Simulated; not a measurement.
## Run report: GdBi2IO4, single-point calculation

The run: single-point calculation of GdBi2IO4 (P4/mmm, 8 atoms in the cell). Method and program: DFT PBEsol+U, scalar-relativistic, plane waves, PAW, Ueff = 6 eV on Gd f, spin-polarised.

The structure derives from an entry of the Crystallography Open Database. It belongs to a series of runs on one base structure; here: band edges sought over the zone. Figures and captions count atoms from 1; the log counts them from 0 in places.

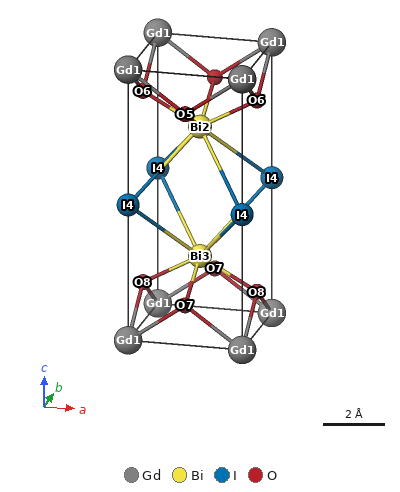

Figure 1. The input geometry (ball-and-stick view of the cell of the calculation, seen at an oblique angle; atoms are numbered from 1 in the order of the input). An atom can appear more than once, as a periodic image.

**The input**
```yaml
crystal:
  lattice:
    - [3.9197242249, 0.0, 0.0]
    - [0.0, 3.9197242249, 0.0]
    - [0.0, 0.0, 9.5178171406]
  atoms:
    - { symbol: Gd, position: [0.0, 0.0, 0.0], spin: 7.57 }
    - { symbol: Bi, position: [0.5, 0.5, 0.7389246132] }
    - { symbol: Bi, position: [0.5, 0.5, 0.2610753868] }
    - { symbol: I, position: [0.0, 0.0, 0.5] }
    - { symbol: O, position: [0.5, 0.0, 0.8532770825] }
    - { symbol: O, position: [0.0, 0.5, 0.8532770825] }
    - { symbol: O, position: [0.5, 0.0, 0.1467229175] }
    - { symbol: O, position: [0.0, 0.5, 0.1467229175] }
basis:
  ecutwfc: 420
  xc_grid: 2
kpoints:
  mp_grid: { grid: [6, 6, 4] }
  band_path: { path: [VBM, CBM], npoints: 2 }
hamiltonian:
  xc: pbesol
  hubbard: { sites: [{ species: Gd, l: f, u_eff: 6.0 }] }
scf:
  occupations: { method: gaussian, width: 0.02 }
  lower_state_search: "off"
output:
  forces: true
  stress: true
  eigenvalues: true
  populations: true
  hubbard: { sites: [{ species: Gd, l: f }] }
magnetization:
  spin_polarized: true
checkpoint:
  read: start.run
  write: ck
  compress: false
  write_wavefunctions: false
  write_every: 100000
```

Run on 8 threads of Arm Neoverse V1, 24 GiB of memory available, shared host.

Command:
```bash
dft run input.yaml --threads 8 --pin off --max-ram 14336MiB --backend cpu --events-out ev --progress --plain --runs-dir out
```

**What the program printed**
```
Gd: projections on atomic orbitals take those of the free atom [Kr 4d10] 4f7 5s2 5p6 5d1 6s2, of charge +0.00 (hamiltonian.pseudopotentials.projection_atoms); the dataset's partial waves leave at most 2.5e-4 of an orbital's norm unspanned inside its sphere
Bi: projections on atomic orbitals take those of the free atom [Xe 4f14] 5d10 6s2 6p3, of charge +0.00 (hamiltonian.pseudopotentials.projection_atoms); the dataset's partial waves leave at most 4.7e-5 of an orbital's norm unspanned inside its sphere
I: projections on atomic orbitals take those of the free atom [Kr] 4d10 5s2 5p5, of charge +0.00 (hamiltonian.pseudopotentials.projection_atoms); the dataset's partial waves leave at most 9.4e-6 of an orbital's norm unspanned inside its sphere
O: projections on atomic orbitals take those of the free atom [He] 2s2 2p4, of charge +0.00 (hamiltonian.pseudopotentials.projection_atoms); the dataset's partial waves leave at most 1.9e-8 of an orbital's norm unspanned inside its sphere
Engine: dft, aarch64-unknown-linux-gnu
Pseudopotentials: kind: paw
Pseudopotential: Gd, paw, valence charge 18, recommended cutoff 420 eV (normal), Gd.paw
Pseudopotential: Bi, paw, valence charge 15, recommended cutoff 420 eV (normal), Bi.paw
Pseudopotential: I, paw, valence charge 17, recommended cutoff 420 eV (normal), I.paw
Pseudopotential: O, paw, valence charge 6, recommended cutoff 420 eV (normal), O.paw
Functional definition: PBEsol
  exchange = pbesol_x
  correlation = pbesol_c
Crystal: 8 atoms, lattice volume = 146.234 Å³
Basis set: ecut = 420 eV, 2895 PW (Γ), exchange–correlation on 54×54×128 points (8 copies of the dense FFT grid, shifted against one another)
Bands: 58, of which v1, the nominal top of the filled ones, is band 45 counted from 1 (44 counted from 0)
Symmetry: 16 space group operations
Space group: P4/mmm (ITA 123), of the structure as read, at distance tolerance 5.3e-5 Å
Magnetic group: BNS 123.339 (UNI 999), of the structure as read, at distance tolerance 5.3e-5 Å
k-points: 30 of 144
Non-local potential: Gd, projectors of the file, l = 0: 3, l = 1: 2, l = 2: 2, l = 3: 3
Non-local potential: Bi, projectors of the file, l = 0: 2, l = 1: 2, l = 2: 2, l = 3: 2
Non-local potential: I, projectors of the file, l = 0: 2, l = 1: 2, l = 2: 2, l = 3: 2
Non-local potential: O, projectors of the file, l = 0: 2, l = 1: 2, l = 2: 1
PAW form: soft (Blöchl's): semilocal exchange-correlation on the pseudo side does not see the compensation charge
PAW frozen core: Gd, regenerated for the run's functional, and the local potential with it (the file was generated under x = pbe(κ = 0.804, μ = 0.2195149727645171), c = pbe(β = 0.06672455060314922))
PAW frozen core: Bi, regenerated for the run's functional, and the local potential with it (the file was generated under x = pbe(κ = 0.804, μ = 0.2195149727645171), c = pbe(β = 0.06672455060314922))
PAW frozen core: I, regenerated for the run's functional, and the local potential with it (the file was generated under x = pbe(κ = 0.804, μ = 0.2195149727645171), c = pbe(β = 0.06672455060314922))
PAW frozen core: O, regenerated for the run's functional, and the local potential with it (the file was generated under x = pbe(κ = 0.804, μ = 0.2195149727645171), c = pbe(β = 0.06672455060314922))
PAW one-centre angular grid: Gd, 590 points (default); XC on 64 Gauss nodes
PAW one-centre angular grid: Bi, 590 points (default); XC on 64 Gauss nodes
PAW one-centre angular grid: I, 590 points (default); XC on 64 Gauss nodes
PAW one-centre angular grid: O, 110 points (default); XC on 64 Gauss nodes
Initial density: read from a saved state, or passed on in memory by an earlier SCF of this step, an earlier step, the calling program or the single point that the run made first
Stability of the state it starts from, as read at its close in the collinear treatment: not read negative (Ritz values of 1 − χ₀K, real part plus size of imaginary part, from 1.0 to 1.9, by its mixing steps under the symmetry group of the SCF that read it); its run was given moments
Starting moments: Σ|m| = 7.57 μB on 1 of 8 sites; this step starts from the density that it was given
Initial wavefunctions: pseudopotential atomic-orbital guess
Functional: x = pbesol(κ = 0.804, μ = 0.12345679012345678), c = pbesol(β = 0.046)
iter 1 solved again at ethr=5.80e-8 eV; its pass at ethr=3.10e-3 eV (dr2=5.16e-5 eV) is discarded
SCF iter   1: F=—  HF=-43392.840171 eV  |F-HF|=—  |Δ(HF+E_count)|=         —  Δρ=3.60e-7 (↑2.62e-7 ↓3.60e-7)  dr2=8.01e-10  dr2_m=1.35e-11  M=7.000 μB ∫|m|=7.086 μB  β_m=0.30  ethr=5.80e-8  ⟨swp⟩=4.3  Hψ=27391  notcnv=0
eigensolver tolerance schedule: the retry pair's looser diagonalisation over-reported the residual by 64395.42 of it (diagonalisation noise at an unbounded share of the residual, at the tolerance the schedule requests for it); recorded, not acted on — ethr = c·dr2/N_el stays at c = 1.0e-1
preconditioner: auto → Resta (q_TF=auto, 2.512 Å⁻¹)  ε∞=3.6  [insulator: Δε(μ)=1.379 eV  Ē_g=16.667 eV  σ=0.020 eV  W_gap=1.00  n_scr=38 (ndim 8)  ℏωp=26.9 eV  f_vac=0.018  D(μ)=0.00/eV (n_scr^D=0)  ε∞_Penn≈3.6]
spin=Collinear: Resta preconditioning applied to the charge; magnetization (m = ρ↑ − ρ↓) channel mixes plain (no charge-response kernel on spin).
SCF iter   2: F=-43392.840171 eV  HF=-43392.840171 eV  |F-HF|=3.20e-10  |Δ(HF+E_count)|=   3.25e-8  Δρ=2.20e-7 (↑2.00e-7 ↓2.20e-7)  dr2=3.55e-10  dr2_m=9.98e-13  M=7.000 μB ∫|m|=7.086 μB  ethr=1.00e-12  ⟨swp⟩=8.1  Hψ=15943  notcnv=0
SCF 1 converged in 2 iterations: F = -43392.840171 eV  dr2 = 3.55e-10
  greatest PAW one-centre occupation: 0.999 electrons in one spin orbital (limit 2), on the I atom at site 3 (counted from 0), in its partial waves of l = 2
NSCF: frozen V_eff on 40 k-points
NSCF: frozen V_eff on 40 k-points
NSCF: frozen V_eff on 40 k-points
NSCF: frozen V_eff on 40 k-points
NSCF: frozen V_eff on 10 k-points
NSCF: frozen V_eff on 33 k-points
NSCF: frozen V_eff on 36 k-points
NSCF: frozen V_eff on 22 k-points
NSCF: frozen V_eff on 10 k-points
NSCF: frozen V_eff on 22 k-points
NSCF: frozen V_eff on 17 k-points
NSCF: frozen V_eff on 17 k-points
NSCF: frozen V_eff on 3 k-points
SCF converged after 2 iterations
Magnetization: 7.0000 μB (48.0000 up, 41.0000 down)
Absolute magnetization: 7.0866 μB (∫|ρ↑−ρ↓|, with the PAW one-centre terms)
Spin contamination: 0.0070 ħ² per cell (⟨S²⟩ above its minimum at these occupations)
Per-site moments (μB) at R_I (Å): [(6.885683638499407, 0.9926794454142948), (0.0002876059561831847, 0.9247403021196815), (0.00028760595618316126, 0.9247403021196817), (-0.00044873344494080673, 1.478878973910687), (-0.009386809224660808, 0.9247403021196815), (-0.009386809224660824, 0.9247403021196815), (-0.009386809224661162, 0.9247403021196817), (-0.009386809224661235, 0.9247403021196817)]
Free energy (F): -43392.840171 eV
Harris-Foulkes:  -43392.840171 eV  (|F-HF|=3.20e-10)
Internal energy: -43392.840171 eV  (E = F + TS)
E sigma→0 (E₀):  -43392.840171 eV
Fermi energy:    10.580072 eV
--- Per-component energies (eV) ---
  E_band       = -495.942011
  E_kinetic    = 1897.461821
  E_local      = -8562.871975  (includes V_loc(G=0)·N_el)
  E_nonlocal   = 1527.200557
  E_hartree    = 3476.181941
  E_xc         = -954.338140
  E_vxc        = -1047.563987  (∫ρ·V_xc dr)
  E_hubbard    = 0.152616  (on-site DFT+U / exact-exchange correction)
  E_vhub       = -20.832803  (the Hubbard potential's part of the band-sum identity)
  E_paw        = -32712.267361  (= ΣΔE_a)
  E_vpaw       = -1241.707687  (= ΣTr[D̂ρ^β])
  E_aug_tail   = 0.008802  (compensation charges beyond the density's cutoff)
  E_ewald      = -8065.762402
  E_core_change = 1.393969  (= ΣΔE_core)
  E_smearing   = -0.000000  (= −TS)
  E_closure    = 0.000000  (closes the sum)
  Σ components = -43392.840171   (vs F -43392.840171, Δ=0.00e0)
--- Forces (eV/Å), atoms counted from 1 ---
  atom   1  Gd     0.00000000    -0.00000000    -0.00000000
  atom   2  Bi     0.00000000     0.00000000     0.00331712
  atom   3  Bi    -0.00000000     0.00000000    -0.00331712
  atom   4  I      0.00000000    -0.00000000    -0.00000000
  atom   5  O     -0.00000000     0.00000000     0.00008785
  atom   6  O     -0.00000000     0.00000000     0.00008785
  atom   7  O      0.00000000     0.00000000    -0.00008785
  atom   8  O      0.00000000     0.00000000    -0.00008785
  max |Σ_I F_I| component: 2.78e-17 eV/Å
--- Stress (GPa, compression-positive) ---
        0.009154       0.000000       0.000000
        0.000000       0.009154       0.000000
        0.000000       0.000000      -0.012526
  P = ⅓ Tr σ = 0.0019 GPa (0.019 kbar)
--- Band table (eV; the first three rows and the last of 60) ---
  k-point 0 ↑: bands = ["-33.8628", "-33.8572", "-33.8572", "-33.8374", "-33.8366", "-32.9522", "-12.2814", "-12.2779", "-12.1183", "-12.1161", "-12.1104", "-12.1104", "-12.1060", "-12.1060", "-12.0172", "-12.0172", "-10.9608", "-10.3535", "-10.3535", "-8.1958", "-7.1426", "-6.1319", "-5.8461", "-2.2352", "1.3834", "1.6575", "4.3779", "4.3779", "4.3865", "4.3865", "4.4590", "4.4629", "4.4852", "5.3505", "5.3505", "5.8475", "5.8475", "6.9754", "7.1788", "8.1900", "8.3712", "8.3712", "8.9650", "9.0922", "9.0922", "9.4026", "9.4026", "9.4270", "11.2695", "13.4334", "14.7784", "14.8408", "14.8408", "15.4737", "15.7811", "16.0066", "16.0066", "16.3048"]
  k-point 1 ↑: bands = ["-33.8628", "-33.8572", "-33.8572", "-33.8374", "-33.8366", "-32.9522", "-12.2813", "-12.2779", "-12.1191", "-12.1152", "-12.1100", "-12.1100", "-12.1065", "-12.1065", "-12.0172", "-12.0172", "-10.9609", "-10.3535", "-10.3535", "-8.1933", "-7.1464", "-6.1319", "-5.8461", "-2.2230", "1.1969", "1.8486", "4.3780", "4.3780", "4.3869", "4.3869", "4.4590", "4.4664", "4.4852", "5.3378", "5.3378", "5.8649", "5.8649", "6.9760", "7.1323", "8.2290", "8.3634", "8.3634", "8.9624", "9.0949", "9.0949", "9.3558", "9.3983", "9.3983", "11.4495", "13.1782", "14.8779", "14.8964", "14.8964", "15.4737", "15.8431", "15.9399", "15.9399", "16.1943"]
  k-point 2 ↑: bands = ["-33.8628", "-33.8572", "-33.8572", "-33.8374", "-33.8366", "-32.9522", "-12.2813", "-12.2780", "-12.1197", "-12.1146", "-12.1093", "-12.1093", "-12.1071", "-12.1071", "-12.0172", "-12.0172", "-10.9611", "-10.3535", "-10.3535", "-8.1909", "-7.1503", "-6.1319", "-5.8461", "-2.2107", "1.0839", "1.9663", "4.3781", "4.3781", "4.3874", "4.3874", "4.4590", "4.4701", "4.4852", "5.3259", "5.3259", "5.8818", "5.8818", "6.9769", "7.0866", "8.2692", "8.3552", "8.3552", "8.9603", "9.0976", "9.0976", "9.2868", "9.3940", "9.3940", "11.6738", "12.8878", "14.9596", "14.9596", "14.9957", "15.4737", "15.8663", "15.8663", "15.9122", "16.0638"]
  k-point 29 ↓: bands = ["-33.8618", "-33.8576", "-33.8576", "-33.8375", "-33.8344", "-29.8796", "-12.2349", "-12.2349", "-12.2140", "-12.2140", "-12.0723", "-12.0699", "-12.0542", "-12.0509", "-12.0361", "-12.0361", "-9.2527", "-9.2527", "-8.2330", "-6.7105", "-6.7105", "-5.5715", "-5.5715", "-1.2385", "-0.6866", "-0.5964", "5.9183", "6.3497", "6.3497", "6.6990", "6.6990", "6.7586", "6.9526", "7.3195", "8.0364", "8.0364", "8.6374", "8.8337", "8.8833", "8.9624", "9.3667", "12.8848", "12.8848", "14.1673", "14.6820", "14.8052", "14.8052", "15.5691", "15.6506", "15.6506", "15.6838", "15.6838", "15.8053", "15.8952", "16.4320", "16.7594", "17.2500", "18.6695"]
Occupation matrices written to [file]
--- Löwdin populations: 8 sites ---
  site symbol       q [e]    m [muB]
     0     Gd     16.9842     7.0124
     1     Bi     13.7329     0.0022
     2     Bi     13.7329     0.0022
     3      I     17.3209    -0.0008
     4      O      6.7309    -0.0053
     5      O      6.7309    -0.0053
     6      O      6.7309    -0.0053
     7      O      6.7309    -0.0053
  spilling = 0.003434 (of n_electrons = 89.000000)
--- Occupation matrices: 1 shell (run DFT+U table (all-electron-ortho-atomic); ε = 7.98e-6) ---
  Gd0 f_4F: site group D4h (4/mmm)
  Gd0 f_4F up     Tr n = 6.9973  λ = 0.999 1.000 1.000 1.000 1.000 1.000 1.000  [z(x2-y2) 1.00 (A2u 1.00) B2u(1.00) | 2× x(x2-3y2) 0.27 (T1u 0.99) Eu(1.00) | z3 1.00 (T1u 1.00) A2u(1.00) | xyz 1.00 (T2u 1.00) B1u(1.00) | 2× xz2 0.27 (T2u 0.99) Eu(1.00)]
  Gd0 f_4F dn     Tr n = 0.0487  λ = 0.003 0.004 0.004 0.006 0.006 0.006 0.019  [xyz 1.00 (T2u 1.00) B1u(1.00) | 2× x(x2-3y2) 0.28 (T2u 0.96) Eu(1.00) | 2× xz2 0.28 (T1u 0.96) Eu(1.00) | z3 1.00 (T1u 1.00) A2u(1.00) | z(x2-y2) 1.00 (A2u 1.00) B2u(1.00)]
  Tr n, λ and their labels are of the run-group-symmetrised matrices; stabiliser: 16 of 32 elements of G0×{1,Θ} (closed), max defect 4.0e-15 at τ = 1.7e-6
```

**File populations.tsv**
```
# site	symbol	l	j	q_up	q_dn
# orbitals = lowdin
# n_electrons = 89.000000
# spilling = 0.003434
# projection_atom_Gd: [Kr 4d10] 4f7 5s2 5p6 5d1 6s2
# projection_atom_Bi: [Xe 4f14] 5d10 6s2 6p3
# projection_atom_I: [Kr] 4d10 5s2 5p5
# projection_atom_O: [He] 2s2 2p4
0	Gd	0_5S	-	0.987705	0.989467
0	Gd	0_6S	-	0.197610	0.187721
0	Gd	1_5P	-	2.991731	2.988890
0	Gd	2_5D	-	0.823309	0.756219
0	Gd	3_4F	-	6.997924	0.063577
1	Bi	0_6S	-	0.937997	0.938002
1	Bi	1_6P	-	0.931879	0.929629
1	Bi	2_5D	-	4.997711	4.997715
2	Bi	0_6S	-	0.937997	0.938002
2	Bi	1_6P	-	0.931879	0.929629
2	Bi	2_5D	-	4.997711	4.997715
3	I	0_5S	-	0.971452	0.971402
3	I	1_5P	-	2.688830	2.689725
3	I	2_4D	-	4.999747	4.999746
4	O	0_2S	-	0.881272	0.880628
4	O	1_2P	-	2.481516	2.487446
5	O	0_2S	-	0.881272	0.880628
5	O	1_2P	-	2.481516	2.487446
6	O	0_2S	-	0.881272	0.880628
6	O	1_2P	-	2.481516	2.487446
7	O	0_2S	-	0.881272	0.880628
7	O	1_2P	-	2.481516	2.487446
```

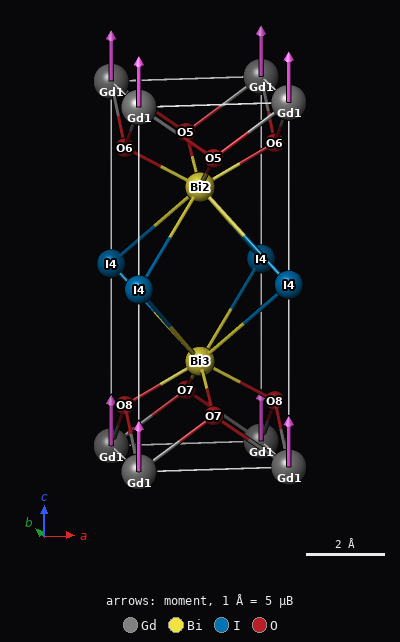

Figure 2. Magnetic moments of the sites as pink arrows (ball-and-stick view of the cell of the calculation, seen slightly off an axis; atoms are numbered from 1 in the order of the input); small moments hardly show. The run is collinear, so the axis drawn is arbitrary. Site moments: Gd1 (6.89 μB). They are counted near the atoms and needn't add up to the moment of the cell.

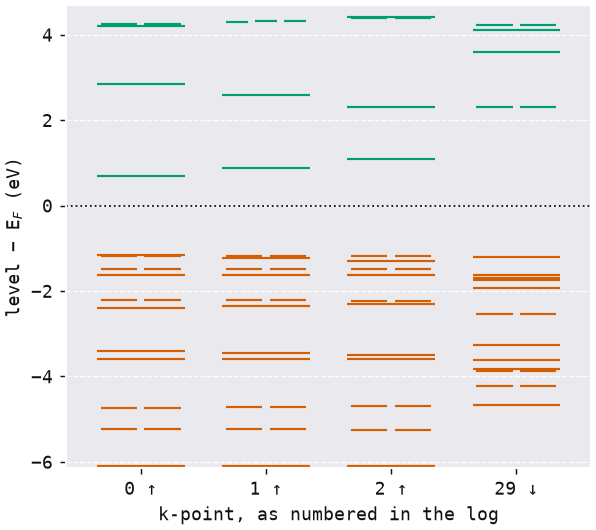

Figure 3. Kohn–Sham levels near the Fermi level (dotted) at the few k-points that the log prints; levels within 0.02 eV of each other stand side by side. Among these points the highest filled and lowest empty levels are 1.84 eV apart; the gap on the full mesh, 1.38 eV, has an edge at a point that isn't printed.

**Key numbers**

- outcome: converged
- space group (tolerance 0.01 Å): P4/mmm (123)
- electrons treated: 89
- free energy: −43392.8402 eV
- Fermi energy: 10.580 eV
- gap on the k-point mesh: 1.38 eV
- gap on the band path: 1.36 eV
- net moment of the cell: 7.00 μB
- integrated absolute moment: 7.09 μB
- pressure: 0.00 GPa
- largest force (length of the vector): 0.003 eV/Å
- wall time: 28 s (CPU time 3.4 min)
- peak memory: 1.2 GiB

**Notes**

The electronic state found may not be the lowest one. DFT+U on an f shell has many self-consistent states, and spin–orbit coupling is left out here.
